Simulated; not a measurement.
# The band structure of BN

BN in the hexagonal space group P6₃mc, with a = 2.555 Å and c = 4.225 Å. The plot shows bands taken from a PBE calculation by the program (a plane-wave cutoff of 1240 eV and 12 × 12 × 6 k-points). Dots are the computed points. Zero is the top of the valence band.

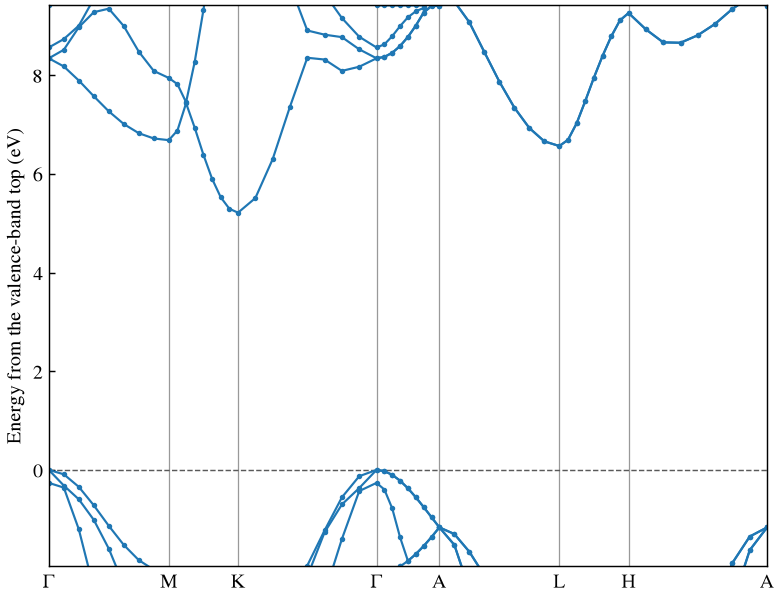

## Questions

1. Where on the path is the highest filled state?
2. Where does the lowest empty state lie?
3. Is the gap on this path direct, and how large is it?

## Answers

1. At Γ.
2. At K.
3. Indirect, 5.21 eV; the smallest vertical gap is 8.24 eV.

Gaps from PBE tend to fall short of measured ones, often by a third or more.

Wall times of the underlying runs (PBE, BN, 4 atoms, k-mesh 12×12×6, cutoff 1240 eV), all on 2 threads of Arm Neoverse V2, shared host:

| run | dense mesh | wall time |
| --- | --- | --- |
| SCF | – | 6.2 s |
| SCF, dense-mesh levels and bands, from a saved state | 24×24×12 | 31 s |
